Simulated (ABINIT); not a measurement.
# Run report: ZrC, positron calculation (part 1 of 2)

The run: positron calculation of ZrC (Fm-3m, 2 atoms in the cell). Method and program: Kohn-Sham DFT of a periodic cell, PBE, JTH PAW PBE v2.0, no spin polarisation (ABINIT 10.8.3).

The structure derives from an entry of the Crystallography Open Database.

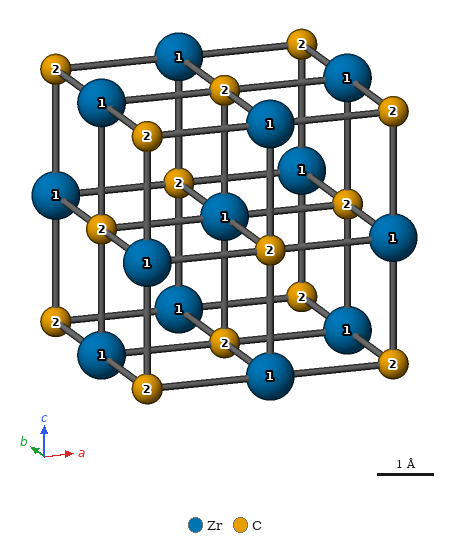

Figure 1. The structure as given in the input (ball-and-stick view of the cell 4 times as large as that of the calculation, set on its symmetry axes, seen slightly off an axis; atoms are numbered from 1 in the order of the input). An atom can appear more than once, as a periodic image.

## Input file
```
# Datasets
ndtset 2

# Pseudopotentials
pp_dirpath "./"
pseudos "Zr.GGA_PBE-JTH.xml, C.GGA_PBE-JTH.xml"

# Structure
acell 3*1.0
rprim
     0.0000000000     4.4692022847     4.4692022847
     4.4692022847     0.0000000000     4.4692022847
     4.4692022847     4.4692022847     0.0000000000
ntypat 2
znucl 40 6
natom 2
typat 1 2
xred
            1/2            1/2            1/2
            0.0            0.0            0.0

# Plane-wave basis
ecut 16.0
pawecutdg 32.0

# Exchange and correlation
ixc 11

# SCF cycle
nstep 80

# Output
iomode 3
prteig 0
prtebands 0
prtwf 0

# Dataset 1: electrons
kptopt1 1
ngkpt1 7 7 7
nshiftk1 1
shiftk1 0.0 0.0 0.0
nband1 12
occopt1 3
tsmear1 0.05 eV
tolvrs1 1.0e-10
prtden1 1

# Dataset 2: positron in the electrons' density
positron2 1
ixcpositron2 3
getden2 1
kptopt2 0
nkpt2 1
kpt2 0.0 0.0 0.0
nband2 1
occopt2 2
occ2 1.0
posocc2 1.0
toldfe2 1.0e-7
nline2 10
nnsclo2 2
optforces2 0
optstress2 0
prtden2 0
```

Machine: 1 thread of Arm Neoverse V2, 24 GiB of memory available, shared host.

Run as:
```bash
abinit run.abi > log 2>&1
```

## Log
```
.Version 10.8.3 of ABINIT
 DATASET    1 : space group Fm -3 m (#225); Bravais cF (face-center cubic)
================================================================================
 Values of the parameters that define the memory need for DATASET  1.
     intxc =       0    ionmov =       0      iscf =      17    lmnmax =      18
     lnmax =       6     mgfft =      24  mpssoang =       3    mqgrid =    3001
     natom =       2  nloc_mem =       2    nspden =       1   nspinor =       1
    nsppol =       1      nsym =      48    n1xccc =       1    ntypat =       2
    occopt =       3   xclevel =       2
       mpw =         556          nfft =       13824          nkpt =          20
 PAW method is used; the additional fine FFT grid is defined by:
   mgfftf=        36    nfftf =     46656
================================================================================
================================================================================

 DATASET    2 : space group Fm -3 m (#225); Bravais cF (face-center cubic)
================================================================================
 Values of the parameters that define the memory need for DATASET  2.
     intxc =       0    ionmov =       0      iscf =      17    lmnmax =      18
     lnmax =       6     mgfft =      24  mpssoang =       3    mqgrid =    3001
     natom =       2  nloc_mem =       2    nspden =       1   nspinor =       1
    nsppol =       1      nsym =      48    n1xccc =       1    ntypat =       2
    occopt =       2   xclevel =       2
       mpw =         269          nfft =       13824          nkpt =           1
 PAW method is used; the additional fine FFT grid is defined by:
   mgfftf=        36    nfftf =     46656
================================================================================
================================================================================

--------------------------------------------------------------------------------
------------- Echo of variables that govern the present computation ------------
--------------------------------------------------------------------------------
 -outvars: echo values of preprocessed input variables --------
            acell      1.0000000000E+00  1.0000000000E+00  1.0000000000E+00 Bohr
              amu      9.12240000E+01  1.20110000E+01
             ecut      1.60000000E+01 Hartree
           getden1          0
           getden2          1
              ixc          11
      ixcpositron1          1
      ixcpositron2          3
           jdtset        1    2
           kptopt1          1
           kptopt2          0
         kptrlatt        7    0    0      0    7    0      0    0    7
          kptrlen1     4.42428454E+01
          kptrlen2     3.00000000E+01
            natom           2
            nband1         12
            nband2          1
           ndtset           2
            ngfft          24      24      24
          ngfftdg          36      36      36
             nkpt1         20
             nkpt2          1
            nline1          4
            nline2         10
           nnsclo1          0
           nnsclo2          2
            nstep          80
             nsym          48
           ntypat           2
           occopt1          3
           occopt2          2
        optforces1          2
        optforces2          0
        optstress1          1
        optstress2          0
        pawecutdg      3.20000000E+01 Hartree
         positron1          0
         positron2          1
           prtden1          1
           prtden2          0
        prtebands           0
           prteig           0
            prtwf           0
            rprim      0.0000000000E+00  4.4692022847E+00  4.4692022847E+00
                       4.4692022847E+00  0.0000000000E+00  4.4692022847E+00
                       4.4692022847E+00  4.4692022847E+00  0.0000000000E+00
           shiftk1     0.00000000E+00  0.00000000E+00  0.00000000E+00
           shiftk2     5.00000000E-01  5.00000000E-01  5.00000000E-01
          spgroup         225
           toldfe1     0.00000000E+00 Hartree
           toldfe2     1.00000000E-07 Hartree
           tolvrs1     1.00000000E-10
           tolvrs2     0.00000000E+00
           tsmear1     1.83746611E-03 Hartree
           tsmear2     1.00000000E-02 Hartree
            typat      1  2
           useylm           1
           xangst      2.3649999984E+00  2.3649999984E+00  2.3649999984E+00
                       0.0000000000E+00  0.0000000000E+00  0.0000000000E+00
            xcart      4.4692022847E+00  4.4692022847E+00  4.4692022847E+00
                       0.0000000000E+00  0.0000000000E+00  0.0000000000E+00
             xred      5.0000000000E-01  5.0000000000E-01  5.0000000000E-01
                       0.0000000000E+00  0.0000000000E+00  0.0000000000E+00
            znucl       40.00000    6.00000

================================================================================

 chkinp: Checking input parameters for consistency, jdtset=   1.

 chkinp: Checking input parameters for consistency, jdtset=   2.

================================================================================
== DATASET  1 ==================================================================

--- !DatasetInfo
iteration_state: {dtset: 1, }
dimensions: {natom: 2, nkpt: 20, mband: 12, nsppol: 1, nspinor: 1, nspden: 1, mpw: 556, }
cutoff_energies: {ecut:  16.0, pawecutdg:  32.0, }
electrons: {nelect:   1.60000000E+01, charge:   0.00000000E+00, occopt:   3.00000000E+00, tsmear:   1.83746611E-03, }
meta: {optdriver: 0, ionmov: 0, optcell: 0, iscf: 17, paral_kgb: 0, }
...

 Exchange-correlation functional for the present dataset will be:
  GGA: Perdew-Burke-Ernzerhof functional - ixc=11
  J.P.Perdew, K.Burke, M.Ernzerhof, PRL 77, 3865 (1996)

 Real(R)+Recip(G) space primitive vectors, cartesian coordinates (Bohr,Bohr^-1):
 R(1)=  0.0000000  4.4692023  4.4692023  G(1)= -0.1118768  0.1118768  0.1118768
 R(2)=  4.4692023  0.0000000  4.4692023  G(2)=  0.1118768 -0.1118768  0.1118768
 R(3)=  4.4692023  4.4692023  0.0000000  G(3)=  0.1118768  0.1118768 -0.1118768
 Unit cell volume ucvol=  1.7853363E+02 bohr^3
 Angles (23,13,12)=  6.00000000E+01  6.00000000E+01  6.00000000E+01 degrees

 Coarse grid specifications (used for wave-functions):

 getcut: wavevector=  0.0000  0.0000  0.0000  ngfft=  24  24  24
         ecut(hartree)=     16.000   => boxcut(ratio)=   2.10883

 Fine grid specifications (used for densities):

 getcut: wavevector=  0.0000  0.0000  0.0000  ngfft=  36  36  36
         ecut(hartree)=     32.000   => boxcut(ratio)=   2.23675

 getcut : COMMENT -
  Note that boxcut > 2.2 ; recall that boxcut=Gcut(box)/Gcut(sphere) = 2
  is sufficient for exact treatment of convolution.
  Such a large boxcut is a waste : you could raise ecut
  e.g. ecut=   40.024392 Hartrees makes boxcut=2

--- Pseudopotential description ------------------------------------------------
- pspini: atom type   1  psp file is ./Zr.GGA_PBE-JTH.xml
 Pseudopotential format is: paw10
 basis_size (lnmax)=  6 (lmn_size= 18), orbitals=   0   0   1   1   2   2
 Spheres core radius: rc_sph= 2.22030268
 Shapefunction is BESSEL type: shapef(r,l)=aa(1,l)*jl(q(1,l)*r)+aa(2,l)*jl(q(2,l)*r)
 Radius for shape functions =  2.22030268
 Compensation charge density is not taken into account in XC energy/potential

- pspini: atom type   2  psp file is ./C.GGA_PBE-JTH.xml
 Pseudopotential format is: paw10
 basis_size (lnmax)=  4 (lmn_size=  8), orbitals=   0   0   1   1
 Spheres core radius: rc_sph= 1.50736703
 Shapefunction is SIN type: shapef(r)=[sin(pi*r/rshp)/(pi*r/rshp)]**2
 Radius for shape functions =  1.30052589
 Compensation charge density is not taken into account in XC energy/potential

   3.19578956E+02                                ecore*ucvol(ha*bohr**3)
--------------------------------------------------------------------------------

================================================================================

--- !BeginCycle
iteration_state: {dtset: 1, }
solver: {iscf: 17, nstep: 80, nline: 4, wfoptalg: 10, }
tolerances: {tolvrs: 1.00E-10, }
...

     iter   Etot(hartree)      deltaE(h)  residm     nres2
 ETOT  1  -53.328231181825    -5.333E+01 3.874E-01 3.104E+01
 ETOT  2  -53.353533024111    -2.530E-02 6.660E-03 1.351E+01
 ETOT  3  -53.319783696777     3.375E-02 1.541E-03 5.610E-01
 ETOT  4  -53.319970721436    -1.870E-04 2.917E-03 3.154E-02
 ETOT  5  -53.319873166442     9.755E-05 3.126E-04 8.377E-04
 ETOT  6  -53.319875537427    -2.371E-06 4.988E-04 3.945E-05
 ETOT  7  -53.319875531987     5.440E-09 6.569E-05 9.909E-06
 ETOT  8  -53.319875526741     5.246E-09 1.617E-04 4.397E-07
 ETOT  9  -53.319875526186     5.545E-10 2.083E-05 3.839E-08
 ETOT 10  -53.319875526167     1.971E-11 5.380E-05 4.475E-10
 ETOT 11  -53.319875526184    -1.776E-11 1.414E-05 2.502E-10
 ETOT 12  -53.319875526180     4.690E-12 1.830E-05 5.849E-12

 At SCF step   12       nres2   =  5.85E-12 < tolvrs=  1.00E-10 =>converged.

 Cartesian components of stress tensor (hartree/bohr^3)
  sigma(1 1)=  1.16107734E-04  sigma(3 2)=  0.00000000E+00
  sigma(2 2)=  1.16107734E-04  sigma(3 1)=  0.00000000E+00
  sigma(3 3)=  1.16107734E-04  sigma(2 1)=  0.00000000E+00

--- !ResultsGS
iteration_state: {dtset: 1, }
comment   : Summary of ground state results
lattice_vectors:
- [  0.0000000,   4.4692023,   4.4692023, ]
- [  4.4692023,   0.0000000,   4.4692023, ]
- [  4.4692023,   4.4692023,   0.0000000, ]
lattice_lengths: [   6.32041,    6.32041,    6.32041, ]
lattice_angles: [ 60.000,  60.000,  60.000, ] # degrees, (23, 13, 12)
lattice_volume:   1.7853363E+02
convergence: {deltae:  4.690E-12, res2:  5.849E-12, residm:  1.830E-05, diffor: null, }
etotal    :  -5.33198755E+01
entropy   :   0.00000000E+00
fermie    :   4.16432395E-01
cartesian_stress_tensor: # hartree/bohr^3
- [  1.16107734E-04,   0.00000000E+00,   0.00000000E+00, ]
- [  0.00000000E+00,   1.16107734E-04,   0.00000000E+00, ]
- [  0.00000000E+00,   0.00000000E+00,   1.16107734E-04, ]
pressure_GPa:  -3.4160E+00
xred      :
- [  5.0000E-01,   5.0000E-01,   5.0000E-01, Zr]
- [  0.0000E+00,   0.0000E+00,   0.0000E+00,  C]
cartesian_forces: # hartree/bohr
- [ -0.00000000E+00,  -0.00000000E+00,  -0.00000000E+00, ]
- [ -0.00000000E+00,  -0.00000000E+00,  -0.00000000E+00, ]
force_length_stats: {min:   0.00000000E+00, max:   0.00000000E+00, mean:   0.00000000E+00, }
...

 Integrated electronic density in atomic spheres:
 ------------------------------------------------
 Atom  Sphere_radius  Integrated_density
    1        2.22030          9.02329364
    2        1.50737          2.38374357

================================================================================

 ----iterations are completed or convergence reached----

 Mean square residual over all n,k,spin=   14.855E-08; max=  18.295E-06
 reduced coordinates (array xred) for    2 atoms
       0.500000000000      0.500000000000      0.500000000000
       0.000000000000      0.000000000000      0.000000000000
 rms dE/dt=  0.0000E+00; max dE/dt=  0.0000E+00; dE/dt below (all hartree)
    1       0.000000000000      0.000000000000      0.000000000000
    2       0.000000000000      0.000000000000      0.000000000000

 cartesian coordinates (angstrom) at end:
    1      2.36499999837442     2.36499999837442     2.36499999837442
    2      0.00000000000000     0.00000000000000     0.00000000000000

 cartesian forces (hartree/bohr) at end:
    1     -0.00000000000000    -0.00000000000000    -0.00000000000000
    2     -0.00000000000000    -0.00000000000000    -0.00000000000000
 frms,max,avg= 0.0000000E+00 0.0000000E+00   0.000E+00  0.000E+00  0.000E+00 h/b
```
